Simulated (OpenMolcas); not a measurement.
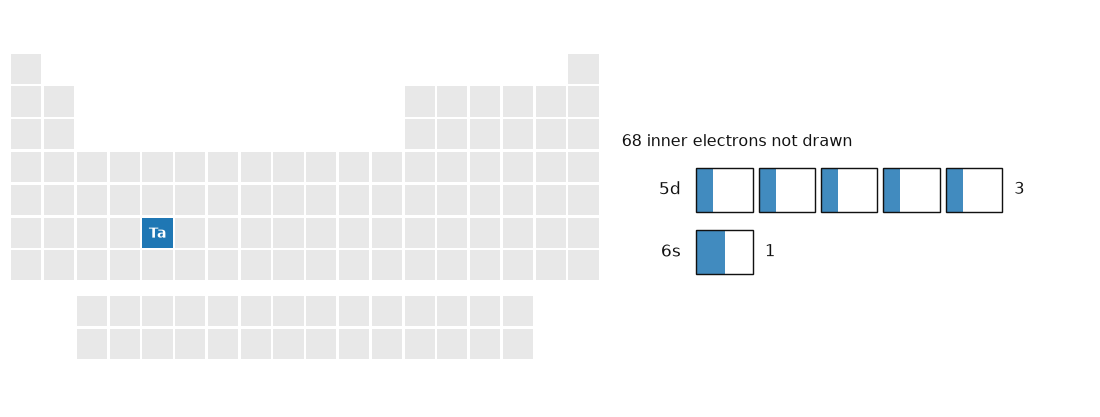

Left, the place of tantalum in the periodic table; right, the outer shells of the leading configuration of the lowest level: a box for each of the 2l + 1 orbitals, shaded by the share of the shell that is filled, with the electron count at the right.

**Multiconfigurational calculation for Ta⁺ (part 1 of 2)**

- system: Ta⁺.
- method: state-averaged CASSCF, active space 4 electrons in the shells 5d 6s, basis ANO-RCC-VTZP, DKH2 scalar Hamiltonian, spin-orbit coupling by RASSI with atomic mean-field integrals (OpenMolcas)

### Input file
```
&GATEWAY
Coord
1

Ta 0.0 0.0 0.0
Basis=ANO-RCC-VTZP
Group=XYZ
NoMove
AngMom=0.0 0.0 0.0
AMFI
&SEWARD
&RASSCF
FileOrb=start.orb
Symmetry=1
Spin=5
nActEl=4 0 0
Inactive=15 19
Ras2=6 0
CIRoot=15 15 1
SDav=15
CIMx=300
Iter=120 100
PrWF=0.3
OrbListing=Nothing
MaxOrb=0
Atom
>>> COPY $Project.JobIph JOB001
&RASSCF
FileOrb=start.orb
Symmetry=1
Spin=3
nActEl=4 0 0
Inactive=15 19
Ras2=6 0
CIRoot=95 95 1
SDav=105
CIMx=300
Iter=120 100
PrWF=0.3
OrbListing=Nothing
MaxOrb=0
Atom
>>> COPY $Project.JobIph JOB002
&RASSCF
FileOrb=start.orb
Symmetry=1
Spin=1
nActEl=4 0 0
Inactive=15 19
Ras2=6 0
CIRoot=77 77 1
SDav=105
CIMx=300
Iter=120 100
PrWF=0.3
OrbListing=Nothing
MaxOrb=0
Atom
>>> COPY $Project.JobIph JOB003
&RASSI
NrOfJobIphs=3 15 95 77
1 2 3 4 5 6 7 8 9 10 11 12 13 14 15
1 2 3 4 5 6 7 8 9 10 11 12 13 14 15 16 17 18 19 20 21 22 23 24 25 26 27
28 29 30 31 32 33 34 35 36 37 38 39 40 41 42 43 44 45 46 47 48 49 50 51
52 53 54 55 56 57 58 59 60 61 62 63 64 65 66 67 68 69 70 71 72 73 74 75
76 77 78 79 80 81 82 83 84 85 86 87 88 89 90 91 92 93 94 95
1 2 3 4 5 6 7 8 9 10 11 12 13 14 15 16 17 18 19 20 21 22 23 24 25 26 27
28 29 30 31 32 33 34 35 36 37 38 39 40 41 42 43 44 45 46 47 48 49 50 51
52 53 54 55 56 57 58 59 60 61 62 63 64 65 66 67 68 69 70 71 72 73 74 75
76 77
IphNames
JOB001
JOB002
JOB003
EJob
SpinOrbit
DIPRint=1.0
SOCoupling=1000.0
Subsets=2
Property=9
'ANGMOM' 1 'ANGMOM' 2 'ANGMOM' 3 'MLTPL  1' 1 'MLTPL  1' 2 'MLTPL  1' 3
'AMFI' 1 'AMFI' 2 'AMFI' 3
SOProperty=3
'ANGMOM' 1 'ANGMOM' 2 'ANGMOM' 3
```

The file start.orb holds starting orbitals from an earlier step. A driver script formed the levels outside the program, from RASSI's spin-orbit matrix and the active-space energies, averaged over the components of each term or state.

Hardware: 1 CPU thread, shared host.

Run as:
```bash
OMP_NUM_THREADS=1 MOLCAS_MEM=1689 MOLCAS_PROJECT=a pymolcas a.inp > a.log  # once for each step of the input, in one work folder
```

### Output (extracts)
```
--- SEWARD ---
Basis set label: TA.ANO-RCC...8S7P5D3F2G1H.

      Electronic valence basis set:
      ------------------
      Associated Effective Charge  73.000000 au
      Associated Actual Charge     73.000000 au
      Nuclear Model: Point charge

      Shell  nPrim  nBasis  Cartesian Spherical Contaminant
         s      24       8        X
         p      21       7        X
         d      15       5                 X
         f      11       3                 X
         g       4       2                 X
         h       2       1                 X
                  Relativistic Douglas-Kroll-Hess integrals:
                    - DKH order of Hamiltonian: 2
                    - DKH order of Properties : 0
                  Atomic mean-field integrals
--- RASSCF ---
Wave function specifications:
      -----------------------------

      Number of closed shell electrons          68
      Number of electrons in active shells       4
      Max number of holes in RAS1 space          0
      Max nr of electrons in RAS3 space          0
      Number of inactive orbitals               34
      Number of active orbitals                  6
      Number of secondary orbitals              64
      Spin quantum number                      2.0
      State symmetry                             1
Orbital specifications:
      -----------------------

      Symmetry species                           1   2
                                                ag  au
      Frozen orbitals                            0   0
      Inactive orbitals                         15  19
      Active orbitals                            6   0
      RAS1 orbitals                              0   0
      RAS2 orbitals                              6   0
      RAS3 orbitals                              0   0
      Secondary orbitals                        30  34
      Deleted orbitals                           0   0
      Number of basis functions                 51  53
      Number of CSFs                            15
      Number of root(s) required                15
      Iter CI   SX   CI       RASSCF       Energy    max ROT     max BLB   max BLB  Level Ln srch  Step   QN
          iter iter root      energy       change     param      element    value   shift minimum  type update
 Nr of preliminary CI iterations:   1
      Total energies have been shifted. Add               -15000.00 au
        1   1    2    0  -589.64590068    0.00E+00   4.70E-08   19  23 2  2.62E-07   0.06   0.00    SX    NO
        2   1    2    0  -589.64590068   -3.27E-11   3.41E-08   19  26 2  1.29E-07   0.06   0.00    SX    NO
        3   1    2    0  -589.64590068   -9.09E-12  -1.07E-08   19  23 2  9.99E-08   0.06   0.00    SX    NO
        4   1    1    0  -589.64590068    1.82E-11   0.00E+00   12  30 2  4.28E-08   0.06   0.00    SX    NO
      Convergence after  4 iterations
        5   1    1    0  -589.64590068   -1.82E-12   0.00E+00   12  30 2  4.28E-08   0.06   0.00    SX    NO
      Natural orbitals and occupation numbers for root  1
      sym 1:   0.751069   0.248931   0.248931   1.000000   0.751069   1.000000
      Natural orbitals and occupation numbers for root  2
      sym 1:   1.000000   0.058430   0.058430   0.941570   0.941570   1.000000
      Natural orbitals and occupation numbers for root  3
      sym 1:   0.038144   1.000000   0.961856   0.038144   0.961856   1.000000
::    RASSCF root number  1 Total energy: -15589.67416572
::    RASSCF root number  2 Total energy: -15589.67416572
::    RASSCF root number  3 Total energy: -15589.67416572
::    RASSCF root number  4 Total energy: -15589.67416572
::    RASSCF root number  5 Total energy: -15589.67416572
::    RASSCF root number  6 Total energy: -15589.67416572
::    RASSCF root number  7 Total energy: -15589.67416572
::    RASSCF root number  8 Total energy: -15589.63126108
::    RASSCF root number  9 Total energy: -15589.63126108
::    RASSCF root number 10 Total energy: -15589.63126108
::    RASSCF root number 11 Total energy: -15589.61511339
::    RASSCF root number 12 Total energy: -15589.61511339
::    RASSCF root number 13 Total energy: -15589.61511339
::    RASSCF root number 14 Total energy: -15589.61511339
::    RASSCF root number 15 Total energy: -15589.61511339
--- RASSCF ---
Wave function specifications:
      -----------------------------

      Number of closed shell electrons          68
      Number of electrons in active shells       4
      Max number of holes in RAS1 space          0
      Max nr of electrons in RAS3 space          0
      Number of inactive orbitals               34
      Number of active orbitals                  6
      Number of secondary orbitals              64
      Spin quantum number                      1.0
      State symmetry                             1
Orbital specifications:
      -----------------------

      Symmetry species                           1   2
                                                ag  au
      Frozen orbitals                            0   0
      Inactive orbitals                         15  19
      Active orbitals                            6   0
      RAS1 orbitals                              0   0
      RAS2 orbitals                              6   0
      RAS3 orbitals                              0   0
      Secondary orbitals                        30  34
      Deleted orbitals                           0   0
      Number of basis functions                 51  53
      Number of CSFs                           105
      Number of root(s) required                95
      Iter CI   SX   CI       RASSCF       Energy    max ROT     max BLB   max BLB  Level Ln srch  Step   QN
          iter iter root      energy       change     param      element    value   shift minimum  type update
 Nr of preliminary CI iterations:   1
      Total energies have been shifted. Add               -15000.00 au
        1   1   10    0  -589.56939212    0.00E+00  -1.59E-02   15  21 1 -1.19E-02*  0.07   0.00    SX    NO
        2   1   10    0  -589.56977917   -3.87E-04* -2.23E-03   19  20 2  2.69E-03*  0.06   0.00    SX    NO
        3   1    9    0  -589.56979307   -1.39E-05*  9.33E-04   19  23 2  9.49E-04*  0.06   0.00    SX    NO
        4   1    9    0  -589.56979414   -1.07E-06*  4.63E-04   13  30 2  1.34E-03*  0.06   0.00    SX    NO
        5   1    9    0  -589.56979387    2.71E-07*  2.63E-04   13  30 2 -1.69E-03*  0.06   0.48    SX   YES
        6   1    8    0  -589.56979508   -1.21E-06*  5.85E-05   13  30 2  8.93E-04*  0.06   0.66    QN   YES
        7   1    7    0  -589.56979550   -4.22E-07*  1.16E-05   13  37 2  1.19E-05   0.06   1.00    QN   YES
        8   1    5    0  -589.56979550   -3.11E-10   3.22E-06   13  37 2 -3.89E-06   0.06   0.74    QN   YES
      Convergence after  8 iterations
        9   1    5    0  -589.56979550   -6.73E-11   3.22E-06   19  23 2 -5.36E-07   0.06   0.74    QN   YES
      Natural orbitals and occupation numbers for root  1
      sym 1:   0.757022   0.757022   0.488274   0.488274   0.389501   1.119906
      Natural orbitals and occupation numbers for root  2
      sym 1:   0.389501   0.488274   0.488274   0.757022   0.757022   1.119906
      Natural orbitals and occupation numbers for root  3
      sym 1:   0.488274   0.389501   0.757022   0.488274   0.757022   1.119906
::    RASSCF root number  1 Total energy: -15589.64679866
::    RASSCF root number  2 Total energy: -15589.64679866
::    RASSCF root number  3 Total energy: -15589.64679866
::    RASSCF root number  4 Total energy: -15589.62895425
::    RASSCF root number  5 Total energy: -15589.62895425
::    RASSCF root number  6 Total energy: -15589.62895425
::    RASSCF root number  7 Total energy: -15589.62895425
::    RASSCF root number  8 Total energy: -15589.62895425
::    RASSCF root number  9 Total energy: -15589.62895425
::    RASSCF root number 10 Total energy: -15589.62895425
::    RASSCF root number 11 Total energy: -15589.61539383
::    RASSCF root number 12 Total energy: -15589.61539383
::    RASSCF root number 13 Total energy: -15589.61539383
::    RASSCF root number 14 Total energy: -15589.61539383
::    RASSCF root number 15 Total energy: -15589.61539383
::    RASSCF root number 16 Total energy: -15589.61539383
::    RASSCF root number 17 Total energy: -15589.61539383
::    RASSCF root number 18 Total energy: -15589.61539383
::    RASSCF root number 19 Total energy: -15589.61539383
::    RASSCF root number 20 Total energy: -15589.60569047
::    RASSCF root number 21 Total energy: -15589.60569047
::    RASSCF root number 22 Total energy: -15589.60569047
::    RASSCF root number 23 Total energy: -15589.60569047
::    RASSCF root number 24 Total energy: -15589.60569047
::    RASSCF root number 25 Total energy: -15589.60569047
::    RASSCF root number 26 Total energy: -15589.60569047
::    RASSCF root number 27 Total energy: -15589.59973059
::    RASSCF root number 28 Total energy: -15589.59973059
::    RASSCF root number 29 Total energy: -15589.59973059
::    RASSCF root number 30 Total energy: -15589.59973059
--- RASSCF ---
Wave function specifications:
      -----------------------------

      Number of closed shell electrons          68
      Number of electrons in active shells       4
      Max number of holes in RAS1 space          0
      Max nr of electrons in RAS3 space          0
      Number of inactive orbitals               34
      Number of active orbitals                  6
      Number of secondary orbitals              64
      Spin quantum number                      0.0
      State symmetry                             1
Orbital specifications:
      -----------------------

      Symmetry species                           1   2
                                                ag  au
      Frozen orbitals                            0   0
      Inactive orbitals                         15  19
      Active orbitals                            6   0
      RAS1 orbitals                              0   0
      RAS2 orbitals                              6   0
      RAS3 orbitals                              0   0
      Secondary orbitals                        30  34
      Deleted orbitals                           0   0
      Number of basis functions                 51  53
      Number of CSFs                           105
      Number of root(s) required                77
      Iter CI   SX   CI       RASSCF       Energy    max ROT     max BLB   max BLB  Level Ln srch  Step   QN
          iter iter root      energy       change     param      element    value   shift minimum  type update
 Nr of preliminary CI iterations:   1
      Total energies have been shifted. Add               -15000.00 au
        1   1   10    0  -589.54943210    0.00E+00  -2.39E-03   19  23 2 -3.84E-03*  0.07   0.00    SX    NO
        2   1    9    0  -589.54946523   -3.31E-05*  8.48E-04   12  30 2 -2.98E-03*  0.07   0.00    SX    NO
        3   1    9    0  -589.54946476    4.75E-07*  5.48E-04   12  30 2  3.36E-03*  0.07   0.00    SX    NO
        4   1    9    0  -589.54946274    2.02E-06*  6.73E-04   12  30 2 -3.92E-03*  0.07   0.00    SX    NO
        5   1    9    0  -589.54946003    2.71E-06*  5.32E-04   12  30 2  4.53E-03*  0.07   0.46    SX   YES
        6   1    9    0  -589.54946802   -7.99E-06*  1.80E-04   12  30 2 -2.30E-03*  0.07   0.66    QN   YES
        7   1    5    0  -589.54947075   -2.74E-06* -3.30E-06   19  23 2 -2.09E-05   0.07   0.99    QN   YES
        8   1    5    0  -589.54947075    2.55E-11   6.88E-07   19  23 2  1.12E-05   0.07   0.40    QN   YES
      Convergence after  8 iterations
        9   1    5    0  -589.54947075   -7.82E-11   6.88E-07   19  23 2  6.08E-06   0.07   0.40    QN   YES
      Natural orbitals and occupation numbers for root  1
      sym 1:   0.487814   0.527972   0.587643   0.564517   0.400877   1.431176
      Natural orbitals and occupation numbers for root  2
      sym 1:   0.523261   0.487321   0.566842   0.585812   0.405027   1.431738
      Natural orbitals and occupation numbers for root  3
      sym 1:   0.578996   0.414422   0.574606   0.512752   0.486372   1.432851
::    RASSCF root number  1 Total energy: -15589.62274273
::    RASSCF root number  2 Total energy: -15589.62274273
::    RASSCF root number  3 Total energy: -15589.62274273
::    RASSCF root number  4 Total energy: -15589.62274273
::    RASSCF root number  5 Total energy: -15589.62274273
::    RASSCF root number  6 Total energy: -15589.60481667
::    RASSCF root number  7 Total energy: -15589.60481667
::    RASSCF root number  8 Total energy: -15589.60481667
::    RASSCF root number  9 Total energy: -15589.60481667
::    RASSCF root number 10 Total energy: -15589.60481667
::    RASSCF root number 11 Total energy: -15589.60481667
::    RASSCF root number 12 Total energy: -15589.60481667
::    RASSCF root number 13 Total energy: -15589.60481667
::    RASSCF root number 14 Total energy: -15589.60481667
::    RASSCF root number 15 Total energy: -15589.55448356
::    RASSCF root number 16 Total energy: -15589.55448356
::    RASSCF root number 17 Total energy: -15589.55448356
::    RASSCF root number 18 Total energy: -15589.55448356
::    RASSCF root number 19 Total energy: -15589.55448356
::    RASSCF root number 20 Total energy: -15589.55448356
::    RASSCF root number 21 Total energy: -15589.55448356
::    RASSCF root number 22 Total energy: -15589.55448356
::    RASSCF root number 23 Total energy: -15589.55448356
::    RASSCF root number 24 Total energy: -15589.55448356
::    RASSCF root number 25 Total energy: -15589.55448356
::    RASSCF root number 26 Total energy: -15589.55448356
::    RASSCF root number 27 Total energy: -15589.55448356
::    RASSCF root number 28 Total energy: -15589.55448356
::    RASSCF root number 29 Total energy: -15589.55129764
::    RASSCF root number 30 Total energy: -15589.55129764
```

(Continued in part 2.) Outcome of the run: converged.

Cost: the OpenMolcas run behind this needed 1.7 min of wall time on one thread (processor not recorded).
